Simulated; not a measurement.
ErGa₃

```cif
data_structure
_symmetry_space_group_name_H-M 'P 1'
_symmetry_Int_Tables_number 1
_cell_length_a 4.2389
_cell_length_b 4.2389
_cell_length_c 4.2389
_cell_angle_alpha 90.000
_cell_angle_beta 90.000
_cell_angle_gamma 90.000
_cell_volume 76.17
loop_
_atom_site_label
_atom_site_type_symbol
_atom_site_fract_x
_atom_site_fract_y
_atom_site_fract_z
_atom_site_occupancy
Er1 Er 0.00000 0.00000 0.00000 1
Ga1 Ga 0.50000 0.50000 0.00000 1
Ga2 Ga 0.50000 0.00000 0.50000 1
Ga3 Ga 0.00000 0.50000 0.50000 1
```

Space group Pm-3m; the SCF solution may not be the lowest one; no Hubbard U on the f states and no spin–orbit coupling; the program warned that a lower state may break the symmetry and an open shell was started evenly filled; spin-polarised.

The calculation used an electronic-structure code, Kohn-Sham DFT of a periodic cell, PBE, built-in PAW.

In a PAW calculation such maps are meaningful between the atoms, not at the nuclei.

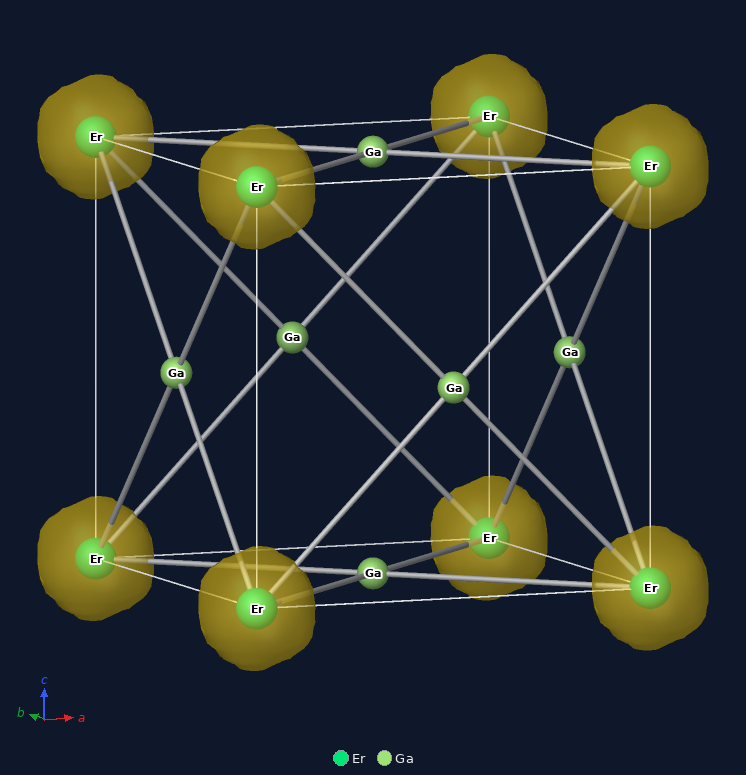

Figure 1. Isosurface of the spin density at +0.8 e/Å³ (yellow), seen slightly off an axis. Sticks mark near contacts.

> Describe the spin distribution.

The spin density sits on Er: +2.6 μB in one cell of 4 atoms: parallel moments, as they must be, since the calculation's own cell holds one magnetic site. The cell of the calculation (4 atoms) carries 2.6 μB of net spin moment.

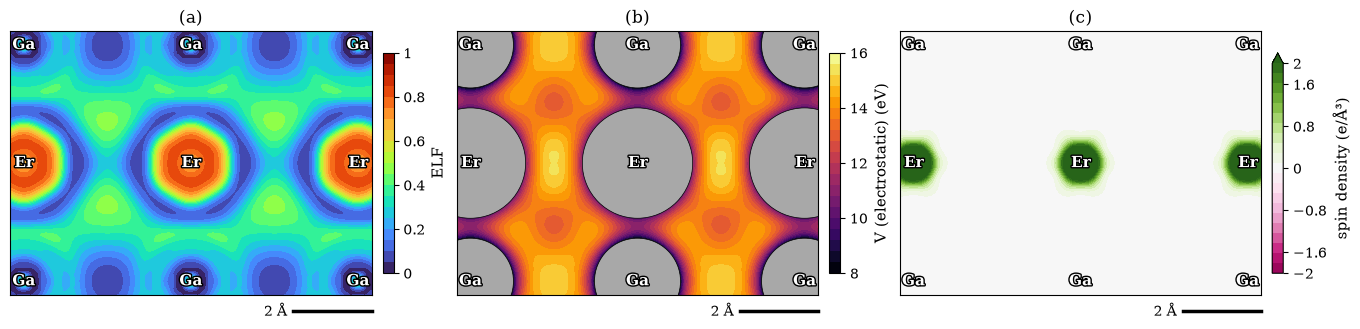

Figure 2. (a) electron localisation function; (b) electrostatic potential (local pseudopotential plus Hartree) felt by an electron; (c) spin density on the (101) plane of the conventional cell. Grey discs cover the atomic cores in the potential map.

> What does the map show?

- The plane passes through Er and Ga nuclei.
- Er–Ga (3.00 Å): the ELF is about 0.20 at the midpoint: no localised pair shows between them.
- The features right at Er and Ga lie inside the PAW spheres, where the map follows smoothed inner orbitals and isn't to be read closely.
- Outside the cores the potential energy rises away from the atoms and is highest about 2.0 Å from the nearest atoms; its zero is arbitrary.

Run time: the PBE single point behind this (4 atoms in its input) took 13 s of wall time on 2 threads of AMD EPYC 9B45 (Zen 5), with a peak memory of 0.55 GiB. Launch command: `dft run input.yaml --threads 2 --pin off --max-ram 5120MiB --backend cpu --events-out ev --progress --plain --runs-dir out`. The host was shared with other jobs. The program was a development build.
